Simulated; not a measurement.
**The self-interstitial O_i (6-fold void) in SiO2 (P3_121) at charge 0**

Wanted: the geometry of O_i (6-fold void) at charge 0 in SiO2 (P3_121), and the states that it brings. We take a cell of 72 host atoms with 1 O put in.

Calculated with an electronic-structure code; plane-wave PAW DFT, r2SCAN; relaxation and single points of a defect supercell.

### Step 1. Set-up

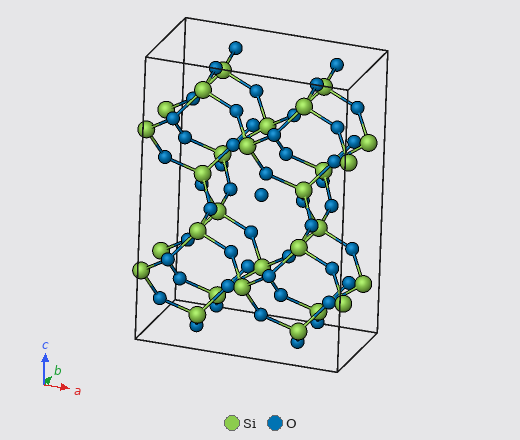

The starting structure, seen slightly off an axis (silicon green, oxygen blue). Some periodic images of atoms are drawn too.

The cell holds 73 atoms: 24 Si and 49 O. Its edges and angles: a = 9.842 Å, b = 9.842 Å, c = 10.833 Å, α = 90.0°, β = 90.0°, γ = 120.0°. It derives from SiO2 (space group P3_121). Nearest the centre at fractional (0.497, 0.163, 0.100): O73 at 0.00 Å, O8 at 2.21 Å, O42 at 2.22 Å, O23 at 2.22 Å, O43 at 2.22 Å, Si3 at 2.37 Å, O18 at 2.44 Å, O49 at 2.55 Å.

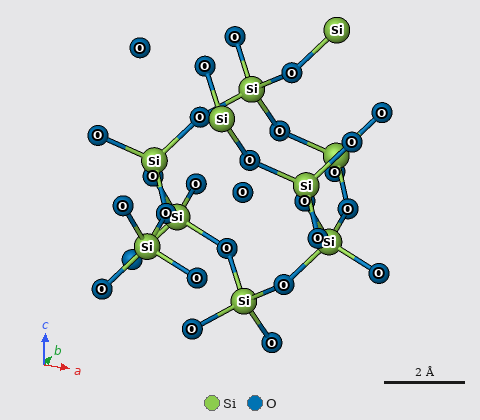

The atoms within 5 Å of the centre. Bonds to atoms that aren't drawn are left out.

The host's dielectric constants go in as inputs: (2.49, 2.49, 2.52) for the electrons alone, (4.64, 4.64, 4.86) with the ions, computed on the host (DFPT, PBEsol, on the r2SCAN cell), and a cell off the functional's own equilibrium shifts the ionic part.

The cell's shortest repeat is 9.8 Å.

### Step 2. Geometry, r2SCAN

Each atom starts 0.05 Å or so off its site in a random direction. Forces are taken at one point at (¼, ¼, ¼).

A first try with fixed occupations did not converge (60 cycles in all, 54 s). This run has a Fermi–Dirac width of 0.01 eV.

q0.relax_smeared/input.yaml reads:

```yaml
crystal:
  lattice:
    - [9.84220413, 0.0, 0.0]
    - [-4.92110207, 8.52359881, 0.0]
    - [0.0, 0.0, 10.83306953]
  atoms:
    - { symbol: Si, position: [0.26551436, 0.26551436, 0.0] }
    - { symbol: Si, position: [0.0, 0.23448564, 0.33333333] }
    - { symbol: Si, position: [0.23448564, 0.0, 0.16666667] }
    - { symbol: O, position: [0.13451903, 0.2066065, 0.39229212] }
    - { symbol: O, position: [0.2933935, 0.42791253, 0.05895878] }
    - { symbol: O, position: [0.07208747, 0.36548097, 0.22562545] }
    - { symbol: O, position: [0.2066065, 0.13451903, 0.10770788] }
    - { symbol: O, position: [0.36548097, 0.07208747, 0.27437455] }
    - { symbol: O, position: [0.42791253, 0.2933935, 0.44104122] }
    - { symbol: Si, position: [0.26551436, 0.26551436, 0.5] }
    - { symbol: Si, position: [0.0, 0.23448564, 0.83333333] }
    - { symbol: Si, position: [0.23448564, 0.0, 0.66666667] }
    - { symbol: O, position: [0.13451903, 0.2066065, 0.89229212] }
    - { symbol: O, position: [0.2933935, 0.42791253, 0.55895878] }
    - { symbol: O, position: [0.07208747, 0.36548097, 0.72562545] }
    - { symbol: O, position: [0.2066065, 0.13451903, 0.60770788] }
    - { symbol: O, position: [0.36548097, 0.07208747, 0.77437455] }
    - { symbol: O, position: [0.42791253, 0.2933935, 0.94104122] }
    - { symbol: Si, position: [0.26551436, 0.76551436, 0.0] }
    - { symbol: Si, position: [0.0, 0.73448564, 0.33333333] }
    - { symbol: Si, position: [0.23448564, 0.5, 0.16666667] }
    - { symbol: O, position: [0.13451903, 0.7066065, 0.39229212] }
    - { symbol: O, position: [0.2933935, 0.92791253, 0.05895878] }
    - { symbol: O, position: [0.07208747, 0.86548097, 0.22562545] }
    - { symbol: O, position: [0.2066065, 0.63451903, 0.10770788] }
    - { symbol: O, position: [0.36548097, 0.57208747, 0.27437455] }
    - { symbol: O, position: [0.42791253, 0.7933935, 0.44104122] }
    - { symbol: Si, position: [0.26551436, 0.76551436, 0.5] }
    - { symbol: Si, position: [0.0, 0.73448564, 0.83333333] }
    - { symbol: Si, position: [0.23448564, 0.5, 0.66666667] }
    - { symbol: O, position: [0.13451903, 0.7066065, 0.89229212] }
    - { symbol: O, position: [0.2933935, 0.92791253, 0.55895878] }
    - { symbol: O, position: [0.07208747, 0.86548097, 0.72562545] }
    - { symbol: O, position: [0.2066065, 0.63451903, 0.60770788] }
    - { symbol: O, position: [0.36548097, 0.57208747, 0.77437455] }
    - { symbol: O, position: [0.42791253, 0.7933935, 0.94104122] }
    - { symbol: Si, position: [0.76551436, 0.26551436, 0.0] }
    - { symbol: Si, position: [0.5, 0.23448564, 0.33333333] }
    - { symbol: Si, position: [0.73448564, 0.0, 0.16666667] }
    - { symbol: O, position: [0.63451903, 0.2066065, 0.39229212] }
    - { symbol: O, position: [0.7933935, 0.42791253, 0.05895878] }
    - { symbol: O, position: [0.57208747, 0.36548097, 0.22562545] }
    - { symbol: O, position: [0.7066065, 0.13451903, 0.10770788] }
    - { symbol: O, position: [0.86548097, 0.07208747, 0.27437455] }
    - { symbol: O, position: [0.92791253, 0.2933935, 0.44104122] }
    - { symbol: Si, position: [0.76551436, 0.26551436, 0.5] }
    - { symbol: Si, position: [0.5, 0.23448564, 0.83333333] }
    - { symbol: Si, position: [0.73448564, 0.0, 0.66666667] }
    - { symbol: O, position: [0.63451903, 0.2066065, 0.89229212] }
    - { symbol: O, position: [0.7933935, 0.42791253, 0.55895878] }
    - { symbol: O, position: [0.57208747, 0.36548097, 0.72562545] }
    - { symbol: O, position: [0.7066065, 0.13451903, 0.60770788] }
    - { symbol: O, position: [0.86548097, 0.07208747, 0.77437455] }
    - { symbol: O, position: [0.92791253, 0.2933935, 0.94104122] }
    - { symbol: Si, position: [0.76551436, 0.76551436, 0.0] }
    - { symbol: Si, position: [0.5, 0.73448564, 0.33333333] }
    - { symbol: Si, position: [0.73448564, 0.5, 0.16666667] }
    - { symbol: O, position: [0.63451903, 0.7066065, 0.39229212] }
    - { symbol: O, position: [0.7933935, 0.92791253, 0.05895878] }
    - { symbol: O, position: [0.57208747, 0.86548097, 0.22562545] }
    - { symbol: O, position: [0.7066065, 0.63451903, 0.10770788] }
    - { symbol: O, position: [0.86548097, 0.57208747, 0.27437455] }
    - { symbol: O, position: [0.92791253, 0.7933935, 0.44104122] }
    - { symbol: Si, position: [0.76551436, 0.76551436, 0.5] }
    - { symbol: Si, position: [0.5, 0.73448564, 0.83333333] }
    - { symbol: Si, position: [0.73448564, 0.5, 0.66666667] }
    - { symbol: O, position: [0.63451903, 0.7066065, 0.89229212] }
    - { symbol: O, position: [0.7933935, 0.92791253, 0.55895878] }
    - { symbol: O, position: [0.57208747, 0.86548097, 0.72562545] }
    - { symbol: O, position: [0.7066065, 0.63451903, 0.60770788] }
    - { symbol: O, position: [0.86548097, 0.57208747, 0.77437455] }
    - { symbol: O, position: [0.92791253, 0.7933935, 0.94104122] }
    - { symbol: O, position: [0.496901, 0.162989, 0.099574] }
  host:
    repeats: [2, 2, 2]
    atoms:
      - { symbol: Si, position: [0.53102872, 0.53102872, 0.0] }
      - { symbol: Si, position: [0.0, 0.46897128, 0.66666667] }
      # ... 7 more atoms of the perfect host
basis:
  ecutwfc: 500
  xc_grid: 2
hamiltonian:
  xc: r2scan
  pseudopotentials: { kind: paw, paw: { folder: soft_1 } }
kpoints:
  mp_grid: { grid: [1, 1, 1], shift: [0.25, 0.25, 0.25] }
scf:
  occupations: { method: fermi_dirac, width: 0.01 }
  max_iter: 60
output:
  forces: true
  charged_corrections:
    epsilon: [2.49, 2.49, 2.52]
    static_epsilon: [4.64, 4.64, 4.86]
    defect_position: [0.496901, 0.162989, 0.099574]
relax:
  f_tol: 0.02
  max_steps: 80
  random_displacement: { amplitude: 0.05, seed: 7679 }
checkpoint:
  write: "../q0.relax_smeared.run"
  compress: false
  write_wavefunctions: true
  write_every: 100000
```

On the command line:

```bash
$ dft run input.yaml --threads 8 --pin off --max-ram 22609MiB --backend cpu --events-out ev --progress --plain --runs-dir out
```

Numbers of over 12 decimals in the logs are rounded to 6 here.

The log of the run:

```text
[... repeated set-up lines and file paths are left out, and long positions are rounded to six places ...]
Engine: dft, aarch64-unknown-linux-gnu
Pseudopotentials: kind: paw
Pseudopotential: Si, paw, valence charge 4, recommended cutoff 500 eV (meta_gga), soft_1/Si.paw
Pseudopotential: O, paw, valence charge 6, recommended cutoff 500 eV (meta_gga), soft_1/O.paw
Functional definition: r2SCAN
  parameter k0 = 0.174
  parameter k1 = 0.065
  parameter a1 = 4.9479
  exchange = r2scan_x(k0 = k0, k1 = k1, a1 = a1)
  correlation = r2scan_c
Crystal: 73 atoms, lattice volume = 908.797 Å³
Basis set: ecut = 500 eV, 23025 PW (Γ), exchange–correlation on 144×144×160 points (8 copies of the dense FFT grid, shifted against one another)
Bands: 268, of which v1, the nominal top of the filled ones, is band 195 counted from 1 (194 counted from 0)
Symmetry: 1 space group operations
k-points: 1
Non-local potential: Si, projectors of the file, l = 0: 2, l = 1: 2, l = 2: 1
Non-local potential: O, projectors of the file, l = 0: 2, l = 1: 2, l = 2: 1
PAW form: soft (Blöchl's): semilocal exchange-correlation on the pseudo side does not see the compensation charge
PAW frozen core: Si, regenerated for the run's functional (the file was generated under x = pbe(κ = 0.804, μ = 0.219515), c = pbe(β = 0.066725))
PAW frozen core: O, regenerated for the run's functional (the file was generated under x = pbe(κ = 0.804, μ = 0.219515), c = pbe(β = 0.066725))
PAW one-centre angular grid: Si, 302 points (default); XC on 160 Gauss nodes
PAW one-centre angular grid: O, 302 points (default); XC on 160 Gauss nodes
Initial density: superposition of atomic densities (chi_scale 0.1, normalization cell, long waves kept (reshape's long-wave potential 0.18 eV rms))
Initial wavefunctions: pseudopotential atomic-orbital guess
Functional: x = r2scan, c = r2scan; τ floored in thin density (d = 2e-4 eV/Å³)
SCF iter   1: F=—  HF=-43310.215908 eV  |F-HF|=—  |Δ(HF+E_count)|=         —  Δρ=1.36e-1  dr2=1.49e2  dr2_τ=1.69e1  ethr=3.10e-3  ⟨swp⟩=6.0  Hψ=1193  notcnv=0  defer=22
preconditioner: auto → Resta (q_TF=auto, 2.370 Å⁻¹)  ε∞=2.9  [insulator: Δε(μ)=0.254 eV  Ē_g=15.144 eV  σ=0.010 eV  W_gap=1.00  n_scr=212 (ndim 8)  ℏωp=21.1 eV  f_vac=0.005  D(μ)=0.00/eV (n_scr^D=0)  ε∞_Penn≈2.9]
SCF iter   2: F=—  HF=-43276.286198 eV  |F-HF|=—  |Δ(HF+E_count)|=    3.39e1  Δρ=5.17e-2  dr2=1.23e1  dr2_τ=3.28e0  ethr=3.10e-3  ⟨swp⟩=4.0  Hψ=660  notcnv=0  defer=68
SCF iter   3: F=—  HF=-43279.534755 eV  |F-HF|=—  |Δ(HF+E_count)|=    3.25e0  Δρ=3.81e-2  dr2=6.29e0  dr2_τ=5.43e-1  ethr=3.10e-3  ⟨swp⟩=2.0  Hψ=461  notcnv=0  defer=68
SCF iter   4: F=—  HF=-43279.393248 eV  |F-HF|=—  |Δ(HF+E_count)|=   1.42e-1  Δρ=2.43e-2  dr2=2.07e0  dr2_τ=1.91e-1  ethr=1.61e-3  ⟨swp⟩=3.0  Hψ=462  notcnv=0  defer=68
SCF iter   5: F=—  HF=-43279.483936 eV  |F-HF|=—  |Δ(HF+E_count)|=   9.07e-2  Δρ=1.04e-2  dr2=3.94e-1  dr2_τ=3.07e-2  ethr=5.31e-4  ⟨swp⟩=2.0  Hψ=461  notcnv=0  defer=68
SCF iter   6: F=—  HF=-43279.487083 eV  |F-HF|=—  |Δ(HF+E_count)|=   3.15e-3  Δρ=1.23e-2  dr2=5.00e-1  dr2_τ=3.51e-2  ethr=1.01e-4  ⟨swp⟩=2.0  Hψ=352  notcnv=0  defer=68
SCF iter   7: F=—  HF=-43279.482423 eV  |F-HF|=—  |Δ(HF+E_count)|=   4.66e-3  Δρ=5.09e-3  dr2=8.60e-2  dr2_τ=1.71e-2  ethr=1.01e-4  ⟨swp⟩=1.0  Hψ=309  notcnv=0  defer=68
SCF iter   8: F=—  HF=-43279.484629 eV  |F-HF|=—  |Δ(HF+E_count)|=   2.21e-3  Δρ=2.40e-3  dr2=2.23e-2  dr2_τ=1.95e-3  ethr=2.21e-5  ⟨swp⟩=2.0  Hψ=352  notcnv=0  defer=68
SCF iter   9: F=—  HF=-43279.488374 eV  |F-HF|=—  |Δ(HF+E_count)|=   3.74e-3  Δρ=5.94e-3  dr2=1.07e-1  dr2_τ=5.44e-3  ethr=5.72e-6  ⟨swp⟩=2.0  Hψ=352  notcnv=0  defer=68  recentre
SCF iter  10: F=—  HF=-43279.487594 eV  |F-HF|=—  |Δ(HF+E_count)|=   7.81e-4  Δρ=2.60e-3  dr2=1.84e-2  dr2_τ=7.69e-4  ethr=5.72e-6  ⟨swp⟩=2.0  Hψ=201  notcnv=0  defer=68
SCF iter  11: F=—  HF=-43279.488003 eV  |F-HF|=—  |Δ(HF+E_count)|=   4.09e-4  Δρ=2.87e-3  dr2=2.66e-2  dr2_τ=1.13e-3  ethr=4.72e-6  ⟨swp⟩=1.0  Hψ=200  notcnv=0  defer=68
SCF iter  12: F=—  HF=-43279.487591 eV  |F-HF|=—  |Δ(HF+E_count)|=   4.12e-4  Δρ=1.96e-4  dr2=1.06e-4  dr2_τ=1.31e-5  ethr=4.72e-6  ⟨swp⟩=1.0  Hψ=200  notcnv=0  defer=68
SCF iter  13: F=—  HF=-43279.488334 eV  |F-HF|=—  |Δ(HF+E_count)|=   7.43e-4  Δρ=1.12e-4  dr2=3.44e-5  dr2_τ=1.64e-6  ethr=2.71e-8  ⟨swp⟩=2.0  Hψ=347  notcnv=0  defer=68
SCF iter  14: F=—  HF=-43279.488335 eV  |F-HF|=—  |Δ(HF+E_count)|=   1.09e-6  Δρ=8.79e-5  dr2=2.21e-5  dr2_τ=8.00e-7  ethr=8.82e-9  ⟨swp⟩=1.0  Hψ=200  notcnv=0  defer=68
SCF iter  15: F=-43279.488334 eV  HF=-43279.488335 eV  |F-HF|=3.35e-7  |Δ(HF+E_count)|=   1.05e-7  Δρ=8.77e-6  dr2=5.16e-7  dr2_τ=5.04e-8  ethr=2.56e-9  ⟨swp⟩=3.0  Hψ=670  notcnv=0
SCF 1 converged in 15 iterations: F = -43279.488334 eV  dr2 = 5.16e-7
  greatest PAW one-centre occupation: 0.899 electrons in one spin orbital (limit 2), on the O atom at site 72 (counted from 0), in its partial waves of l = 0
relax step   1: F+E_penalty+E_count = -43279.48833450 eV  Δ(F+E_penalty+E_count) = +0.000e0 eV  max|allowed force component| = 3.531e0 eV/Å  Δτ_max = 0.0000 Å  (15 SCF iters, dr2 threshold 1.00e-5 eV, accepted)
[...]
relax step  13: F+E_penalty+E_count = -43285.55994540 eV  Δ(F+E_penalty+E_count) = -1.115e-1 eV  max|allowed force component| = 1.005e0 eV/Å  Δτ_max = 0.1453 Å  (7 SCF iters, dr2 threshold 1.18e-5 eV, accepted)
relax step  14: F+E_penalty+E_count = -43285.77009239 eV  Δ(F+E_penalty+E_count) = -2.101e-1 eV  max|allowed force component| = 9.209e-1 eV/Å  Δτ_max = 0.2000 Å  (6 SCF iters, dr2 threshold 1.00e-4 eV, accepted)
relax step  15: F+E_penalty+E_count = -43285.91650645 eV  Δ(F+E_penalty+E_count) = -1.464e-1 eV  max|allowed force component| = 2.018e-1 eV/Å  Δτ_max = 0.2000 Å  (6 SCF iters, dr2 threshold 1.00e-4 eV, accepted)
relax step  16: F+E_penalty+E_count = -43285.93635116 eV  Δ(F+E_penalty+E_count) = -1.984e-2 eV  max|allowed force component| = 1.426e-1 eV/Å  Δτ_max = 0.0835 Å  (7 SCF iters, dr2 threshold 2.55e-6 eV, accepted)
relax step  17: F+E_penalty+E_count = -43285.92915525 eV  Δ(F+E_penalty+E_count) = +7.196e-3 eV  max|allowed force component| = 3.980e-1 eV/Å  Δτ_max = 0.0602 Å  (7 SCF iters, dr2 threshold 1.27e-6 eV, rejected (line search))
relax step  18: F+E_penalty+E_count = -43285.93646392 eV  Δ(F+E_penalty+E_count) = -1.128e-4 eV  max|allowed force component| = 1.115e-1 eV/Å  Δτ_max = 0.0290 Å  (8 SCF iters, accepted)
relax step  19: F+E_penalty+E_count = -43285.93868790 eV  Δ(F+E_penalty+E_count) = -2.224e-3 eV  max|allowed force component| = 5.458e-2 eV/Å  Δτ_max = 0.0409 Å  (6 SCF iters, dr2 threshold 6.21e-6 eV, accepted)
relax step  20: F+E_penalty+E_count = -43285.93913277 eV  Δ(F+E_penalty+E_count) = -4.449e-4 eV  max|allowed force component| = 8.593e-3 eV/Å  Δτ_max = 0.0085 Å  (6 SCF iters, dr2 threshold 7.13e-7 eV, accepted)
[...]
relax step  21: F+E_penalty+E_count = -43285.93913286 eV  Δ(F+E_penalty+E_count) = -8.845e-8 eV  max|allowed force component| = 8.697e-3 eV/Å  Δτ_max = 0.0000 Å  (2 SCF iters, accepted)
NSCF: frozen V_eff on 1 k-points
the band table was solved once a step of the walk had ended and its energy, with any forces and stress, was formed, with the checks that follow a solve (1288 applications of the Hamiltonian). They found nothing against the state; [...]
iter 1 solved again at ethr=1.23e-11 eV; its pass at ethr=3.10e-3 eV (dr2=4.81e-8 eV) is discarded
SCF iter   1: F=—  HF=-43285.939133 eV  |F-HF|=—  |Δ(HF+E_count)|=         —  Δρ=2.07e-6  dr2=4.82e-8  dr2_τ=3.93e-9  ethr=1.23e-11  ⟨swp⟩=1.0  Hψ=747  notcnv=0
SCF iter   2: F=-43285.939133 eV  HF=-43285.939133 eV  |F-HF|=4.08e-9  |Δ(HF+E_count)|=   1.14e-9  Δρ=1.15e-6  dr2=1.60e-8  dr2_τ=3.80e-10  ethr=1.23e-11  ⟨swp⟩=3.0  Hψ=662  notcnv=0
SCF 22 converged in 2 iterations: F = -43285.939133 eV  dr2 = 1.60e-8
NSCF: frozen V_eff on 1 k-points
the band table was solved once a step of the walk had ended and its energy, with any forces and stress, was formed, with the checks that follow a solve (939 applications of the Hamiltonian). They found nothing against the state; [...]
SCF converged after 2 iterations
Free energy (F): -43285.939133 eV
Harris-Foulkes:  -43285.939133 eV  (|F-HF|=4.08e-9)
Internal energy: -43285.939133 eV  (E = F + TS)
E sigma→0 (E₀):  -43285.939133 eV
Fermi energy:    5.809995 eV
--- Per-component energies (eV) ---
  E_band       = -1942.118751
  E_kinetic    = 9571.996636
  E_local      = -23784.193008  (includes V_loc(G=0)·N_el)
  E_nonlocal   = 3043.941199
  E_hartree    = 8734.993371
  E_xc         = -4793.054117
  E_vxc        = -6325.972010  (∫ρ·V_xc dr)
  E_paw        = -20568.075793  (= ΣΔE_a)
  E_vpaw       = -2313.567627  (= ΣTr[D̂ρ^β])
  E_aug_tail   = 0.013820  (compensation charges beyond the density's cutoff)
  E_vtau       = 395.675822  (kinetic-family band-sum trace: ∫τ·v_τ [+ j·A + Jᵃ·Aᵃ] dr)
  E_ewald      = -15488.161731
  E_core_change = -3.399510  (= ΣΔE_core)
  E_smearing   = -0.000000  (= −TS)
  E_closure    = -0.000000  (closes the sum)
  Σ components = -43285.939133   (vs F -43285.939133, Δ=0.00e0)
--- Forces (eV/Å), atoms counted from 1 ---
  atom   1  Si     0.00409397     0.00020239     0.00691386
  atom   2  Si     0.00144526     0.00010488    -0.00379979
  atom   3  Si     0.00288199     0.00708713    -0.00206669
  [... 4 atoms left out ...]
  atom   8  O     -0.00032521     0.00772553     0.00132303
  [... 9 atoms left out ...]
  atom  18  O      0.00195450    -0.00051617    -0.00129202
  [... 4 atoms left out ...]
  atom  23  O     -0.00068224    -0.00069317    -0.00082850
  [... 13 atoms left out ...]
  atom  37  Si    -0.00533369    -0.00379338     0.00617032
  atom  38  Si    -0.00642759    -0.00871500    -0.00269886
  [... 3 atoms left out ...]
  atom  42  O     -0.00288804    -0.00121665    -0.00478428
  atom  43  O      0.00000648     0.00239409    -0.00080976
  [... 5 atoms left out ...]
  atom  49  O      0.00187999    -0.00028965     0.00029559
  [... 23 atoms left out ...]
  atom  73  O      0.00592519    -0.00119857    -0.00231064
  max |Σ_I F_I| component: 1.50e-3 eV/Å
--- Band table (eV) ---
  k-point 0: bands = ["-19.6922", "-18.0894", "-17.9686", "-17.9302", [... 260 left out ...] "15.0203", "15.0466", "15.1274", "15.1632"]
--- Relaxed structure (21 steps of the walk, 19 accepted, 0 SCFs on fresh bases) ---
  F+E_penalty+E_count = -43285.93913286 eV   max|allowed force component| = 8.697e-3 eV/Å
  atoms:
    - { symbol: Si, position: [0.259977, 0.254307, 0.007319] }
    - { symbol: Si, position: [-0.003067, 0.233583, 0.334784] }
    - { symbol: Si, position: [0.225748, -0.017436, 0.171756] }
    [... 4 atoms left out ...]
    - { symbol: O, position: [0.337361, 0.024081, 0.293871] }
    [... 9 atoms left out ...]
    - { symbol: O, position: [0.418669, 0.283177, 0.941412] }
    [... 4 atoms left out ...]
    - { symbol: O, position: [0.291341, 0.921905, 0.060535] }
    [... 13 atoms left out ...]
    - { symbol: Si, position: [0.766526, 0.273566, -0.000636] }
    - { symbol: Si, position: [0.478622, 0.191531, 0.339764] }
    [... 3 atoms left out ...]
    - { symbol: O, position: [0.560442, 0.430251, 0.196361] }
    - { symbol: O, position: [0.715376, 0.149206, 0.111620] }
    [... 5 atoms left out ...]
    - { symbol: O, position: [0.632148, 0.206229, 0.894181] }
    [... 23 atoms left out ...]
    - { symbol: O, position: [0.534649, 0.271645, 0.201451] }
```

Elapsed: 4.6 min, on 8 threads of Arm Neoverse V2, shared host; peak memory 2.1 GiB.

[end of part 1 of 2]

[Logs are printed without paths, hosts, clocks, repeated set-up lines and the standing remarks that a program may print on its own settings, such as how far it seeks lower states.]

[Hosts, paths, dates, database ids (printed as entryN), source tags and the programs' standing remarks are cut or masked in the printed files.]

[A defect's name tells the site on which it was built; relaxed atoms can leave that site.]

[For some hosts the program warned that the k-mesh of the response run may be too coarse for force constants and the static dielectric constant; such warnings are not shown here.]
